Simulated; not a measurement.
# Mn2P: densities and their differences

Aim: see in Mn2P how the density differs from that of free atoms, which states sit where and how compression changes the bonding charge. The geometry is as listed and is not relaxed.

Method: DFT PBE, scalar-relativistic, plane waves, PAW.

### 1 The system as given

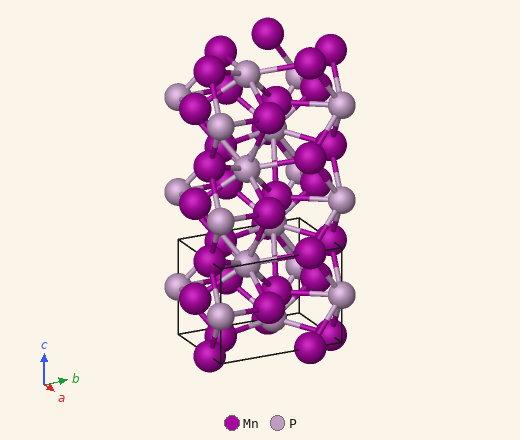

Start, viewed slightly off an axis; manganese purple, phosphorus pink. 1×1×3 cells are drawn. Atoms on the faces are drawn again on the opposite ones.

Coordinates:

```cif
data_structure
_symmetry_space_group_name_H-M 'P321'
_symmetry_Int_Tables_number 150
_cell_length_a 6.0820
_cell_length_b 6.0820
_cell_length_c 3.4570
_cell_angle_alpha 90.000
_cell_angle_beta 90.000
_cell_angle_gamma 120.000
_cell_volume 110.74
loop_
_atom_site_label
_atom_site_type_symbol
_atom_site_symmetry_multiplicity
_atom_site_Wyckoff_symbol
_atom_site_fract_x
_atom_site_fract_y
_atom_site_fract_z
_atom_site_occupancy
Mn1 Mn 3 e 0.74005 0.00000 0.00000 1
Mn2 Mn 3 f 0.40005 0.00000 0.50000 1
P1 P 2 d 0.33333 0.66667 0.12500 1
P2 P 1 b 0.00000 0.00000 0.50000 1
```

The structure comes from the Crystallography Open Database.

### 2 The base run

input.yaml

```yaml
crystal:
  lattice:
    - [6.082, 0.0, 0.0]
    - [-3.041, 5.2671665058, 0.0]
    - [0.0, 0.0, 3.457]
  atoms:
    - { symbol: Mn, position: [0.74005, 0.0, 0.0], spin: 4.0 }
    - { symbol: Mn, position: [0.0, 0.74005, 0.0], spin: 4.0 }
    - { symbol: Mn, position: [0.25995, 0.25995, 0.0], spin: 4.0 }
    - { symbol: Mn, position: [0.40005, 0.0, 0.5], spin: 4.0 }
    - { symbol: Mn, position: [0.0, 0.40005, 0.5], spin: 4.0 }
    - { symbol: Mn, position: [0.59995, 0.59995, 0.5], spin: 4.0 }
    - { symbol: P, position: [0.3333333333, 0.6666666667, 0.125] }
    - { symbol: P, position: [0.6666666667, 0.3333333333, 0.875] }
    - { symbol: P, position: [0.0, 0.0, 0.5] }
magnetization:
  spin_polarized: true
basis:
  ecutwfc: 420
  fft_grid_basis: typed
kpoints:
  mp_grid: { grid: [6, 6, 10] }
hamiltonian:
  xc: pbe
scf:
  occupations: { method: gaussian, width: 0.05 }
output:
  forces: true
  stress: true
  eigenvalues: true
  bader: true
  write_density: true
  volumetric_format: npy
  populations: true
  elf: true
```

Started as:

```bash
> dft run input.yaml --threads 2 --pin off --max-ram 4096MiB --backend cpu --events-out ev --progress --plain --runs-dir out
```

The log of the run, cut to the lines that bear on the results:

```text
Warning: RAYON_NUM_THREADS=2 ignored (pool sized by the plan → 2); use --threads N
[...]
Pseudopotentials: kind: paw
Pseudopotential: Mn, paw, valence charge 15, recommended cutoff 420 eV (normal), Mn.paw
Pseudopotential: P, paw, valence charge 5, recommended cutoff 420 eV (normal), P.paw
Functional definition: PBE
[...]
Crystal: 9 atoms, lattice volume = 110.745 Å³
Basis set: ecut = 420 eV, 2177 PW (Γ), exchange–correlation on 90×90×48 points (8 copies of the dense FFT grid, shifted against one another)
Bands: 78, of which v1, the nominal top of the filled ones, is band 53 counted from 1 (52 counted from 0)
Symmetry: 6 space group operations
Space group: P321 (ITA 150), of the structure as read, at distance tolerance 4.8e-5 Å
Magnetic group: BNS 150.25 (UNI 1255), of the structure as read, at distance tolerance 4.8e-5 Å
k-points: 54 of 360 (time reversal used)
[...]
Starting moments: Σ|m| = 24 μB on 6 of 9 sites
[...]
SCF iter   1: F=—  HF=-25659.364700 eV  |F-HF|=—  |Δ(HF+E_count)|=         —  Δρ=1.18e-1 (↑1.18e-1 ↓9.78e-2)  dr2=1.41e0  dr2_m=1.15e1  M=14.936 μB ∫|m|=15.690 μB  β_m=0.30  ethr=1.32e-3  ⟨swp⟩=2.0  Hψ=40821  notcnv=0
[...]
spin=Collinear: Kerker preconditioning applied to the charge; magnetization (m = ρ↑ − ρ↓) channel mixes plain (no charge-response kernel on spin).
[...]
Starting moments: Σ|m| = 24 μB on 6 of 9 sites; this step starts from the density that it was given
[...]
  atom   1  Mn     0.42879482     0.00000000     0.00000000
  atom   2  Mn    -0.21439741     0.37134720     0.00000000
  atom   3  Mn    -0.21439741    -0.37134720    -0.00000000
  atom   4  Mn    -0.53637908    -0.00000000    -0.00000000
  atom   5  Mn     0.26818954    -0.46451791     0.00000000
  atom   6  Mn     0.26818954     0.46451791     0.00000000
  atom   7  P     -0.00000000     0.00000000    -2.53709454
  atom   8  P      0.00000000    -0.00000000     2.53709454
[...]
--- Stress (GPa, compression-positive) ---
       -3.695842       0.000000      -0.000000
        0.000000      -3.695842       0.000000
       -0.000000       0.000000     -12.087769
  P = ⅓ Tr σ = -6.4932 GPa (-64.932 kbar)
--- Band table (eV; the first three rows and the last of 108) ---
[...]
--- Löwdin populations: 9 sites ---
  site symbol       q [e]    m [muB]
     0     Mn     14.7519     0.9345
     1     Mn     14.7519     0.9345
     2     Mn     14.7519     0.9345
     3     Mn     14.5206     2.7073
     4     Mn     14.5206     2.7073
     5     Mn     14.5206     2.7073
     6      P      5.2605    -0.1343
     7      P      5.2605    -0.1343
     8      P      5.2071    -0.0852
  spilling = 0.013851 (of n_electrons = 105.000000)
--- Bader charges: 9 sites ---
  site symbol  charge [e]  shift [e]    m [muB]
     0     Mn      0.3667     0.0032     0.9012
     1     Mn      0.3667     0.0032     0.9012
     2     Mn      0.3667     0.0032     0.9012
     3     Mn      0.6260     0.0016     2.6543
     4     Mn      0.6260     0.0016     2.6543
     5     Mn      0.6260     0.0016     2.6543
     6      P     -0.9434     0.0038    -0.0571
     7      P     -0.9435     0.0038    -0.0571
     8      P     -1.0913     0.0068    -0.0432
  estimated error of the sums over rays = 6.5e-4 e
```

Wall time 4.1 min (2 threads of Intel Xeon Platinum 8488C (Sapphire Rapids), shared host); peak memory 2.7 GiB.

### 3 Density, ELF and deformation density

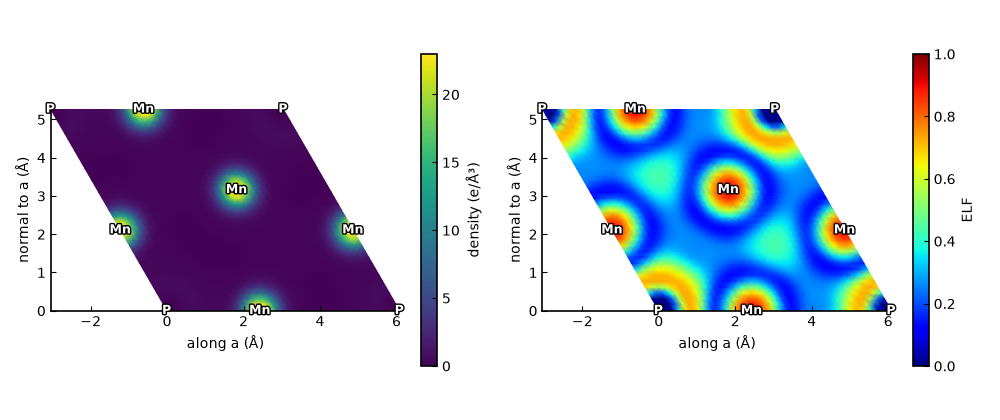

Density (left) and ELF (right) in a lattice plane of the grid's cell (edges 6.08 and 6.08 Å, at 0.500 of the third edge), which holds Mn and P. Only atoms in the plane are labelled; the density scale stops at 22.98 e/Å³. Both are smooth fields of the valence electrons: close to the nuclei they are not physical.

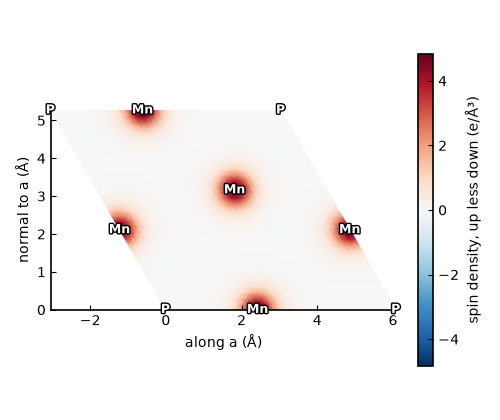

Spin density in a lattice plane of the grid's cell (edges 6.08 and 6.08 Å, at 0.500 of the third edge), which holds Mn and P.

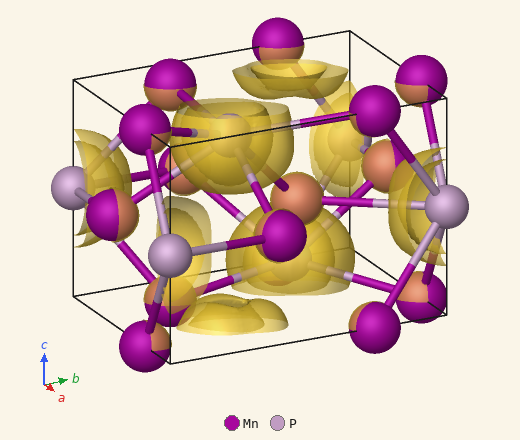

Surface of ELF = 0.72, drawn in one cell.

Outside the cores ELF peaks at 0.80 on the P–Mn line, 0.8 Å from P; 0.78 beside P, off the lines to its neighbours, 0.8 Å from P; 0.76 in the shell around P, 0.8 Å from P.

The reference for the deformation density is the superposition of neutral spherical atoms (taken from a run stopped after its first cycle, not shown).

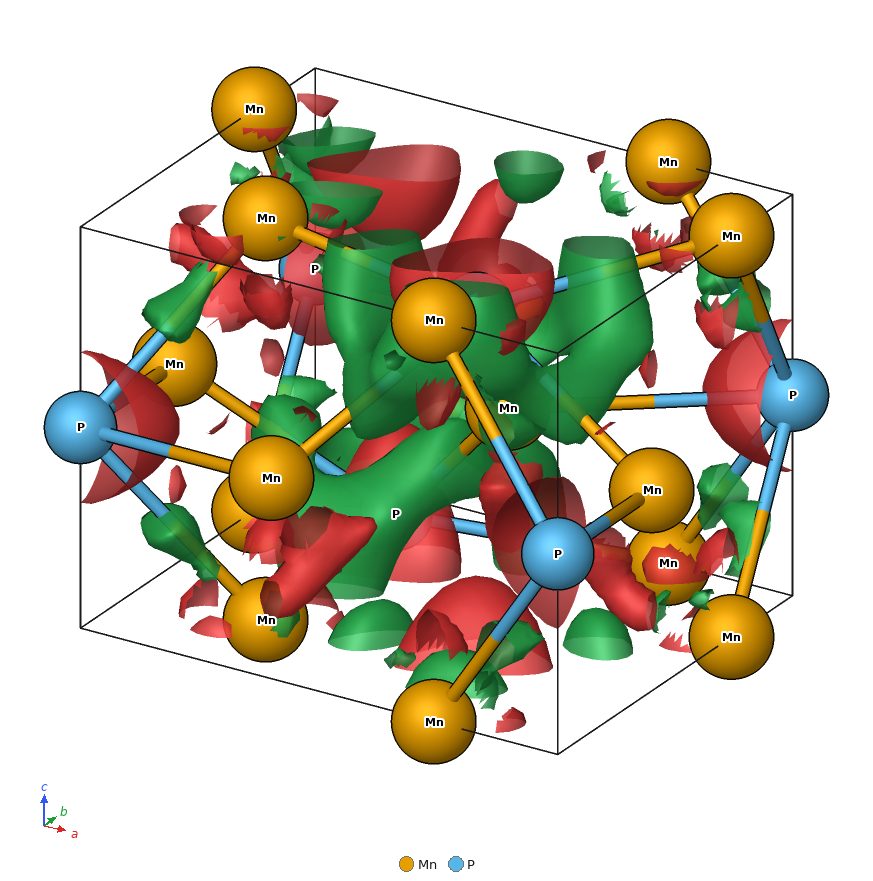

Density of the crystal less the sum of free-atom densities: green surfaces at +0.04 and red ones at −0.04 e/Å³, in the conventional cell seen slightly off an axis (the regions close to the nuclei are left out).

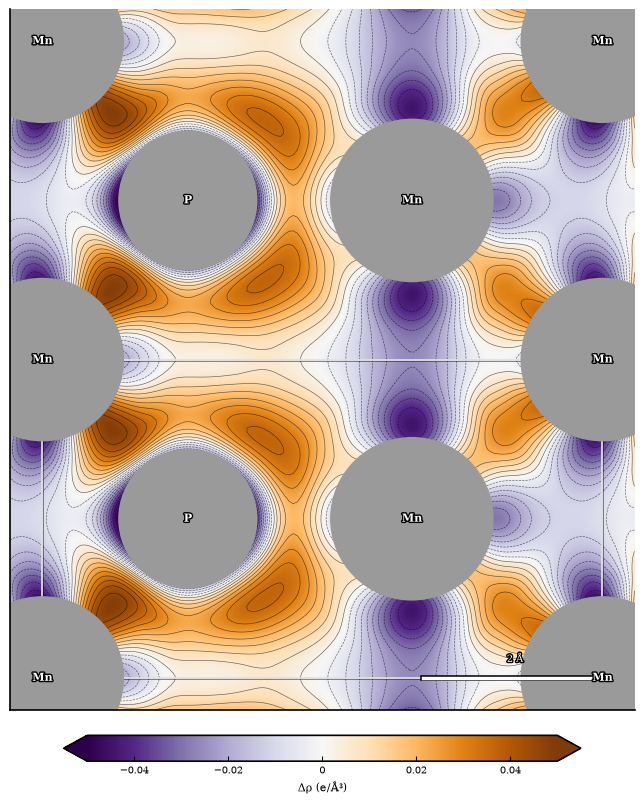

Also shown: a map on the (010) plane of the conventional cell, with grey discs over the atomic cores.

*Describe the bonding charge.*

Mn–P (2.27 Å): Δρ is +0.07 e/Å³ at the midpoint. Mn–P (2.32 Å): Δρ is +0.07 e/Å³ at the midpoint. Mn–P (2.43 Å): Δρ is +0.02 e/Å³ at the midpoint, so little bond charge builds up halfway. Outside the cores the largest gain is 0.08 e/Å³, 1.2 Å from a Mn nucleus, and the largest loss 0.1 e/Å³, at the edge of the P core regions. The rearranged charge, half the integral of |Δρ|, is about 0.13 e an atom. Bader charges: Mn +0.37 to +0.63 and P −1.09 to −0.94 e.

*Metal or insulator at this level?*

It is a metal at this level of theory.

### 4 Densities by energy window

The windows are set from the levels of the base run, in eV from its Fermi level.

input.yaml

```yaml
crystal:
  lattice:
    - [6.082, 0.0, 0.0]
    - [-3.041, 5.2671665058, 0.0]
    - [0.0, 0.0, 3.457]
  atoms:
    - { symbol: Mn, position: [0.74005, 0.0, 0.0], spin: 0.87 }
    - { symbol: Mn, position: [0.0, 0.74005, 0.0], spin: 0.87 }
    - { symbol: Mn, position: [0.25995, 0.25995, 0.0], spin: 0.87 }
    - { symbol: Mn, position: [0.40005, 0.0, 0.5], spin: 2.46 }
    - { symbol: Mn, position: [0.0, 0.40005, 0.5], spin: 2.46 }
    - { symbol: Mn, position: [0.59995, 0.59995, 0.5], spin: 2.46 }
    - { symbol: P, position: [0.3333333333, 0.6666666667, 0.125], spin: -0.06 }
    - { symbol: P, position: [0.6666666667, 0.3333333333, 0.875], spin: -0.06 }
    - { symbol: P, position: [0.0, 0.0, 0.5], spin: -0.04 }
magnetization:
  spin_polarized: true
basis:
  ecutwfc: 420
  fft_grid_basis: typed
kpoints:
  mp_grid: { grid: [6, 6, 10] }
hamiltonian:
  xc: pbe
scf:
  occupations: { method: gaussian, width: 0.05 }
  n_extra_bands: 15
output:
  forces: true
  stress: false
  eigenvalues: true
  bader: false
  write_density: false
  volumetric_format: npy
  populations: true
  band_densities:
    - { e_range: [-0.25, 0.25] }
    - { e_range: [-1.2, 0.0] }
    - { e_range: [0.0, 1.2] }
    - { e_range: [-7.34, -4.88] }
    - { e_range: [-4.88, -2.44] }
    - { e_range: [-13.51, -10.88] }
  dos:
    e_range: [-30, 8]
    de: 0.02
    method: { smearing: { sigma: 0.03, scheme: gaussian } }
    projected: { site_lists: { Mn: [Mn], P: [P] } }
checkpoint:
  read: start.run
  write: ck
  compress: false
  write_wavefunctions: false
  write_every: 100000
```

Started as:

```bash
> dft run input.yaml --threads 2 --pin off --max-ram 4096MiB --backend cpu --events-out ev --progress --plain --runs-dir out
```

The log of the run, cut to the lines that bear on the results:

```text
Warning: the band count 68 (scf.n_extra_bands) hosts the net moment |M| = 9.8300 μB (N_el = 105) but caps the reachable moment at 2·n_bands − N_el = 31.0000 μB, below the 70 bands that the automatic rule leaves for it — a moment growing past the seed, or the majority channel's smearing [...]
Warning: checkpoint.read: spin seed differs: saved 34c8a6876cad…, current d8c689db65e0…; the loaded state replaces the seed-built initial guess (but the starting_ns of a DFT+U solve that opens without the state's occupation matrices), so the run may converge into the producing seed's [...]
Warning: RAYON_NUM_THREADS=2 ignored (pool sized by the plan → 2); use --threads N
scf.n_extra_bands = 15 over 53 filled bands (N_el = 105.0): the run solves 68 bands
[...]
Pseudopotentials: kind: paw
Pseudopotential: Mn, paw, valence charge 15, recommended cutoff 420 eV (normal), Mn.paw
Pseudopotential: P, paw, valence charge 5, recommended cutoff 420 eV (normal), P.paw
Functional definition: PBE
[...]
Crystal: 9 atoms, lattice volume = 110.745 Å³
Basis set: ecut = 420 eV, 2177 PW (Γ), exchange–correlation on 90×90×48 points (8 copies of the dense FFT grid, shifted against one another)
[...]
  atom   5  Mn     0.26818858    -0.46451624     0.00000000
  atom   6  Mn     0.26818858     0.46451624     0.00000000
  atom   7  P     -0.00000000     0.00000000    -2.53709802
  atom   8  P      0.00000000    -0.00000000     2.53709802
[...]
--- Band table (eV; the first three rows and the last of 108) ---
[...]
--- Löwdin populations: 9 sites ---
  site symbol       q [e]    m [muB]
     0     Mn     14.7519     0.9345
     1     Mn     14.7519     0.9345
     2     Mn     14.7519     0.9345
     3     Mn     14.5206     2.7073
     4     Mn     14.5206     2.7073
     5     Mn     14.5206     2.7073
     6      P      5.2605    -0.1343
     7      P      5.2605    -0.1343
     8      P      5.2071    -0.0852
  spilling = 0.013850 (of n_electrons = 105.000000)
--- Band densities, each state counted as filled ---
  window                                       electrons  max residual (eV)  cut levels
  e_range: [-0.25, 0.25]             3.155556 + 1.363889             8.7e-5           0
  e_range: [-1.2, 0]                 7.488889 + 5.058333             7.6e-6           0
  e_range: [0, 1.2]                  3.097222 + 7.197222             1.3e-4           0
  e_range: [-7.34, -4.88]            5.330556 + 3.780556             4.7e-6           0
  e_range: [-4.88, -2.44]            9.700000 + 5.186111             4.7e-6           0
  e_range: [-13.51, -10.88]          3.000000 + 3.000000             2.5e-6           0
```

Wall time 44 s (2 threads of Intel Xeon Platinum 8488C (Sapphire Rapids), shared host); peak memory 0.86 GiB.

```
window (eV from the Fermi level)                                  what it holds  electrons a cell                       main Löwdin character
               −13.5 to −10.9 eV                      a separate group of bands              6.00  P 3s (65 %), Mn 4s (20 %) and Mn 3d (10 %)
                 −7.3 to −4.9 eV   the lower third of the occupied valence band              9.11  P 3p (55 %), Mn 3d (30 %) and Mn 4s (15 %)
                 −4.9 to −2.4 eV  the middle third of the occupied valence band             14.89                Mn 3d (65 %) and P 3p (35 %)
                  −1.2 to 0.0 eV   the filled states just under the Fermi level             12.55                                Mn 3d (95 %)
               −0.25 to +0.25 eV                  the states at the Fermi level              4.52                                Mn 3d (95 %)
                  0.0 to +1.2 eV     the empty states just over the Fermi level             10.29                                Mn 3d (95 %)
```

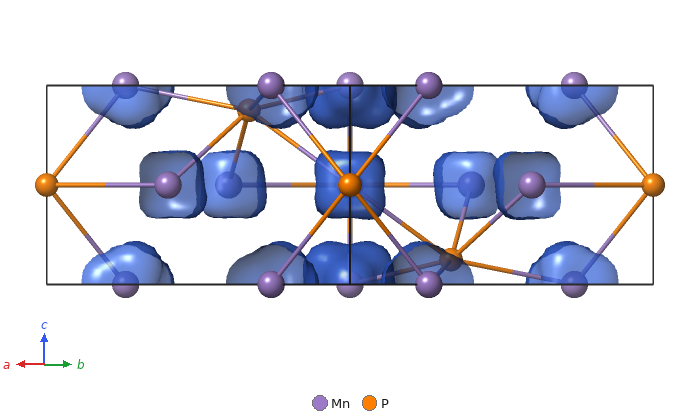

Density of the Kohn–Sham states from −0.25 to +0.25 eV about the Fermi level (the states at the Fermi level), scaled to one electron a cell: blue surface at 0.02 1/Å³, in the conventional cell seen along [110].

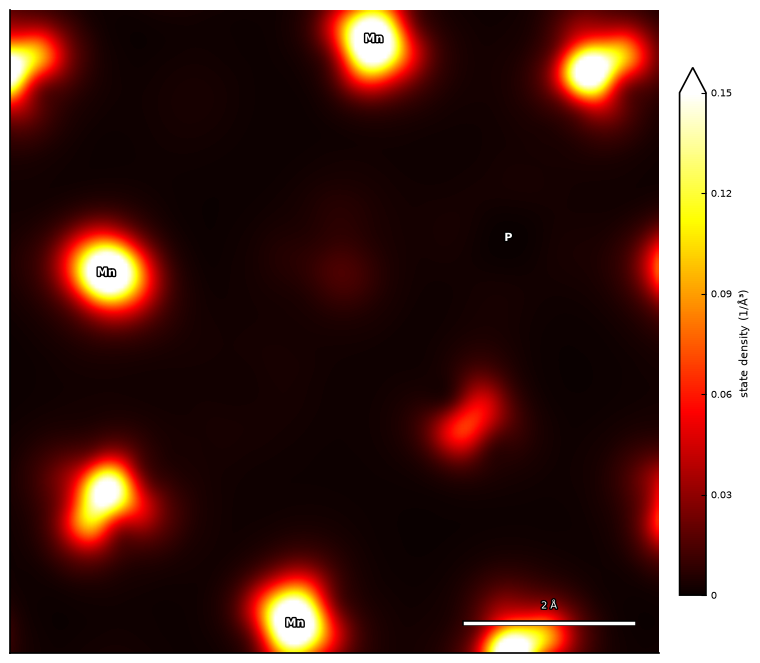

Also shown: a map on the (111) plane of the conventional cell.

*What is the character of these states?*

Löwdin projections on the PAW files' atomic orbitals give Mn 3d (95 %).
In space (atomic cells sized by Bader volumes) the density divides as Mn about 90 % and P about 10 %.
Its net spin polarisation is +40 % (up less down).
The states are tightly held on the atoms.

(Continued in part 2 of 2.)
